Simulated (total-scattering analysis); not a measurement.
# Which pairs make the peaks of G(r)? The case of liquid CdTe

The sample is liquid CdTe at 1800 K, 600 atoms in a periodic box. The method: classical molecular dynamics, Stillinger-Weber II-VI potential (Zhou et al., Phys. Rev. B 88, 085309 (2013)). The density is 6.23 g/cm³, the mean pressure 3.4 GPa at fixed volume. All curves are averages over 8.4 ps. How it was made: 600 atoms placed at random at 6.23 g/cm³, melted at 2600 K for 8 ps, cooled at 100 K/ps. Whether it lies above its melting point isn't tested.

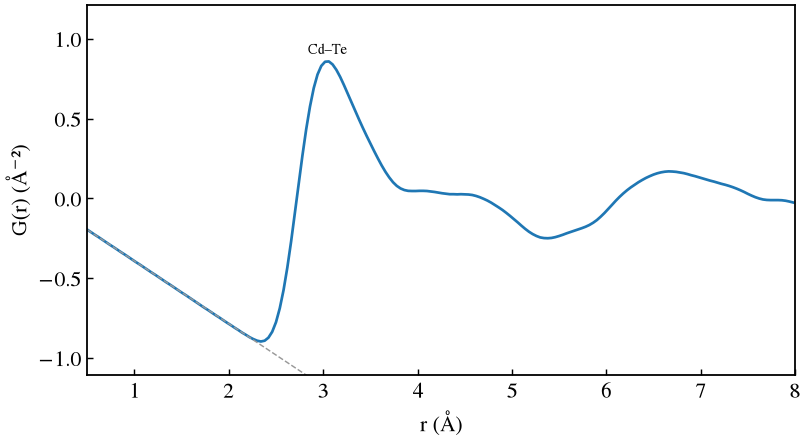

Here the peak at 3.04 Å comes mainly from Cd–Te pairs. Each Cd has 4.7 Te neighbours up to 3.94 Å, the first minimum of that pair's own function. The dashed line is −4πρ₀r, with 0.0312 atoms per Å³; G(r) runs along it at small r, where there are no pairs. The curve includes the broadening of a measurement up to Q = 18 Å⁻¹ with a Lorch window. It is the one for X-rays.

Unless a measurement is named, the values are calculated.

Run time: 46 s on 1 thread of Intel Xeon 6975P-C (Granite Rapids), shared host (LAMMPS, dynamics of 58172 steps in all, CdTe, 600 atoms).
